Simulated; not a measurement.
**Single-point calculation of C**

The run: single-point calculation of C (P6/mmm, 10 atoms in the cell). Method and program: DFT, PBE, plane waves, PAW, no spin polarisation.

The structure derives from an entry of the Crystallography Open Database. Figures and captions count atoms from 1; the log counts them from 0 in places.

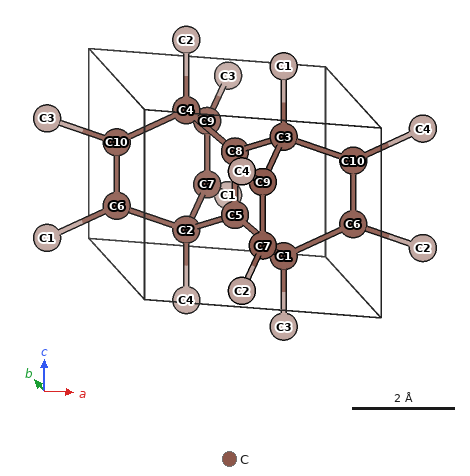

*The structure as given in the input (ball-and-stick view of the cell of the calculation, seen slightly off an axis; neighbours outside the cell are drawn fainter; atoms are numbered from 1 in the order of the input).*

Near neighbours in the crystal (not all of them lie inside the picture): C has 4 C at 1.44 to 1.52 Å; C has 3 C at 1.30 to 1.52 Å.

The input
```yaml
crystal:
  lattice:
    - [4.89, 0.0, 0.0]
    - [-2.445, 4.2348642245, 0.0]
    - [0.0, 0.0, 3.88]
  atoms:
    - { symbol: C, position: [0.6666666667, 0.3333333333, 0.1854535227] }
    - { symbol: C, position: [0.3333333333, 0.6666666667, 0.1854535227] }
    - { symbol: C, position: [0.6666666667, 0.3333333333, 0.8145464773] }
    - { symbol: C, position: [0.3333333333, 0.6666666667, 0.8145464773] }
    - { symbol: C, position: [0.5, 0.5, 0.3327581672] }
    - { symbol: C, position: [0.0, 0.5, 0.3327581672] }
    - { symbol: C, position: [0.5, 0.0, 0.3327581672] }
    - { symbol: C, position: [0.5, 0.5, 0.6672418328] }
    - { symbol: C, position: [0.5, 0.0, 0.6672418328] }
    - { symbol: C, position: [0.0, 0.5, 0.6672418328] }
basis:
  ecutwfc: 420
kpoints:
  mp_grid: { grid: [12, 12, 10] }
hamiltonian:
  xc: pbe
scf:
  occupations: { method: tetrahedron_uncorrected }
  lower_state_search: standard
output:
  forces: true
  eigenvalues: true
  stress: true
```

Machine: 2 threads of Intel Xeon @ 2.70GHz, 189 GiB of memory available, shared host.

Run as:
```bash
dft run input.yaml --threads 2 --pin off --max-ram 5120MiB --backend cpu --events-out ev --progress --plain --runs-dir out
```

What the program printed
```
Engine: dft, x86_64-unknown-linux-gnu
Pseudopotentials: kind: paw
Pseudopotential: C, paw, valence charge 4, recommended cutoff 420 eV (normal), C.paw
Functional definition: PBE
  parameter kappa = 0.804
  parameter beta = 0.06672455060314922
  exchange = pbe_x(kappa = kappa, mu = beta*pi^2/3)
  correlation = pbe_c(beta = beta)
Crystal: 10 atoms, lattice volume = 80.349 Å³
Basis set: ecut = 420 eV, 1603 PW (Γ), exchange–correlation on 72×72×54 points (8 copies of the dense FFT grid, shifted against one another)
Bands: 30, of which v1, the nominal top of the filled ones, is band 20 counted from 1 (19 counted from 0)
Symmetry: 24 space group operations
Space group: P6/mmm (ITA 191), of the structure as read, at distance tolerance 4.3e-5 Å
k-points: 114 of 1440
Non-local potential: C, projectors of the file, l = 0: 2, l = 1: 2, l = 2: 1
PAW form: soft (Blöchl's): semilocal exchange-correlation on the pseudo side does not see the compensation charge
PAW one-centre angular grid: C, 110 points (default); XC on 64 Gauss nodes
Initial density: superposition of atomic densities (neutral atoms: chi_scale 0, normalization atom), corrected by the library's trained network
Initial wavefunctions: pseudopotential atomic-orbital guess
Functional: x = pbe(κ = 0.804, μ = 0.2195149727645171), c = pbe(β = 0.06672455060314922)
SCF iter   1: F=—  HF=-2502.486197 eV  |F-HF|=—  |Δ(HF+E_count)|=         —  Δρ=1.68e-2  dr2=2.91e-1  ethr=1.77e-3  ⟨swp⟩=6.4  Hψ=16362  notcnv=0  defer=37
preconditioner: auto → Resta (q_TF=auto, 2.429 Å⁻¹)  ε∞=3.9  [insulator: Δε(μ)=0.064 eV  Ē_g=15.325 eV  n_scr=20 (ndim 8)  ℏωp=26.2 eV  f_vac=0.108  ε∞_Penn≈3.9]
SCF iter   2: F=—  HF=-2502.421643 eV  |F-HF|=—  |Δ(HF+E_count)|=   6.46e-2  Δρ=8.60e-3  dr2=7.18e-2  ethr=7.29e-4  ⟨swp⟩=2.3  Hψ=5757  notcnv=0  defer=508
preconditioner: auto → Kerker (q_TF=auto, 2.429 Å⁻¹)  [metal: no gap  n_scr=20 (ndim 8)  ℏωp=26.2 eV  f_vac=0.116]
SCF iter   3: F=—  HF=-2502.410691 eV  |F-HF|=—  |Δ(HF+E_count)|=   1.10e-2  Δρ=2.25e-3  dr2=9.51e-3  ethr=1.79e-4  ⟨swp⟩=2.0  Hψ=4965  notcnv=0  defer=508
SCF iter   4: F=—  HF=-2502.413658 eV  |F-HF|=—  |Δ(HF+E_count)|=   2.97e-3  Δρ=1.01e-3  dr2=2.73e-3  ethr=2.38e-5  ⟨swp⟩=2.3  Hψ=3649  notcnv=0  defer=508
SCF iter   5: F=—  HF=-2502.416105 eV  |F-HF|=—  |Δ(HF+E_count)|=   2.45e-3  Δρ=3.36e-4  dr2=1.66e-4  ethr=6.82e-6  ⟨swp⟩=3.3  Hψ=5722  notcnv=0  defer=508
SCF iter   6: F=—  HF=-2502.416404 eV  |F-HF|=—  |Δ(HF+E_count)|=   3.00e-4  Δρ=7.97e-5  dr2=8.21e-6  ethr=4.16e-7  ⟨swp⟩=3.5  Hψ=6357  notcnv=0  defer=508
SCF iter   7: F=—  HF=-2502.416475 eV  |F-HF|=—  |Δ(HF+E_count)|=   7.03e-5  Δρ=2.22e-5  dr2=7.60e-7  ethr=2.05e-8  ⟨swp⟩=3.5  Hψ=6752  notcnv=0  defer=508
SCF iter   8: F=-2502.416475 eV  HF=-2502.416475 eV  |F-HF|=1.87e-7  |Δ(HF+E_count)|=   6.12e-7  Δρ=8.03e-6  dr2=9.37e-8  ethr=2.50e-10  ⟨swp⟩=8.9  Hψ=15414  notcnv=0
SCF 1 converged in 8 iterations: F = -2502.416475 eV  dr2 = 9.37e-8
  greatest PAW one-centre occupation: 0.681 electrons in one spin orbital (limit 2), on the C atom at site 8 (counted from 0), in its partial waves of l = 0
SCF converged after 8 iterations
Free energy (F): -2502.416475 eV
Harris-Foulkes:  -2502.416475 eV  (|F-HF|=1.87e-7)
Internal energy: -2502.416475 eV  (E = F + TS)
E sigma→0 (E₀):  -2502.416475 eV
Fermi energy:    8.355436 eV
--- Per-component energies (eV) ---
  E_band       = -32.287446
  E_kinetic    = 930.836509
  E_local      = -1709.994053  (includes V_loc(G=0)·N_el)
  E_nonlocal   = 274.776536
  E_hartree    = 571.754409
  E_xc         = -485.895367
  E_vxc        = -602.418699  (∫ρ·V_xc dr)
  E_paw        = -994.220341  (= ΣΔE_a)
  E_vpaw       = -68.993255  (= ΣTr[D̂ρ^β])
  E_aug_tail   = 0.000084  (compensation charges beyond the density's cutoff)
  E_ewald      = -1089.674252
  E_smearing   = -0.000000  (= −TS)
  E_closure    = 0.000000  (closes the sum)
  Σ components = -2502.416475   (vs F -2502.416475, Δ=0.00e0)
--- Forces (eV/Å), atoms counted from 1 ---
  atom   1  C     -0.00000000     0.00000000     0.01102180
  atom   2  C     -0.00000000    -0.00000000     0.01102180
  atom   3  C     -0.00000000     0.00000000    -0.01102180
  atom   4  C     -0.00000000    -0.00000000    -0.01102180
  atom   5  C      0.00000000     0.00000000     0.03784749
  atom   6  C      0.00000000     0.00000000     0.03784749
  atom   7  C      0.00000000     0.00000000     0.03784749
  atom   8  C      0.00000000    -0.00000000    -0.03784749
  atom   9  C      0.00000000     0.00000000    -0.03784749
  atom  10  C      0.00000000     0.00000000    -0.03784749
  max |Σ_I F_I| component: 3.76e-17 eV/Å
--- Stress (GPa, compression-positive) ---
       -2.820807      -0.000000       0.000000
       -0.000000      -2.820807       0.000000
        0.000000       0.000000      73.961348
  P = ⅓ Tr σ = 22.7732 GPa (227.732 kbar)
--- Band table (eV; the first three rows and the last of 114) ---
  k-point 0: bands = ["-12.5475", "-8.7656", "-6.9330", "-6.9330", "-5.3295", "-5.2249", "-2.2552", "-1.1519", "-1.1443", "-1.1443", "0.2114", "0.2114", "0.4103", "0.4103", "4.4799", "4.4799", "5.6353", "5.6353", "6.2439", "8.1505", "9.6107", "12.4892", "12.4892", "13.5710", "13.5710", "15.1260", "15.7069", "15.7808", "15.9947", "15.9947"]
  k-point 1: bands = ["-12.4760", "-8.6910", "-6.8814", "-6.8814", "-6.5756", "-3.8792", "-3.0566", "-1.0647", "-1.0647", "-0.7367", "-0.7367", "-0.3073", "1.3870", "1.3870", "4.1918", "4.1918", "5.7188", "5.7188", "6.0596", "8.1745", "9.6895", "12.2961", "12.2961", "13.9984", "13.9984", "15.0436", "15.3942", "15.8296", "16.0311", "16.0311"]
  k-point 2: bands = ["-12.2636", "-8.4677", "-7.7545", "-6.7341", "-6.7341", "-4.1577", "-2.4059", "-1.6908", "-1.6908", "-0.8296", "-0.8296", "0.8960", "2.4121", "2.4121", "3.5097", "3.5097", "5.5160", "5.8901", "5.8901", "8.2396", "9.9259", "11.8589", "11.8589", "14.6170", "14.8317", "15.1009", "15.1009", "15.9645", "16.1259", "16.1259"]
  k-point 113: bands = ["-9.9283", "-9.9283", "-8.9839", "-8.9839", "-6.4390", "-3.6381", "-1.9443", "-1.9443", "-0.5704", "-0.5704", "2.1448", "2.5443", "2.6747", "2.9170", "2.9170", "2.9952", "2.9952", "5.4016", "6.4938", "6.4938", "8.2535", "11.0618", "11.0618", "15.5692", "15.5692", "16.4479", "16.4479", "16.9630", "17.2483", "18.2679"]
```

Results in brief

```json
{"quantity": "outcome", "value": "converged"}
{"quantity": "space group (tolerance 0.01 Å)", "value": "P6/mmm (191)"}
{"quantity": "electrons treated", "value": "40"}
{"quantity": "free energy", "value": "−2502.4165 eV"}
{"quantity": "Fermi energy", "value": "8.355 eV"}
{"quantity": "gap on the k-point mesh", "value": "none (metallic)"}
{"quantity": "pressure", "value": "22.77 GPa"}
{"quantity": "largest force (length of the vector)", "value": "0.038 eV/Å"}
{"quantity": "wall time", "value": "7.9 s (CPU time 15 s)"}
{"quantity": "peak memory", "value": "0.49 GiB"}
```

Notes

Settings chosen away from the usual ones: scf.occupations.width removed; scf.occupations.method set to tetrahedron_uncorrected (from gaussian); scf.lower_state_search set to standard.
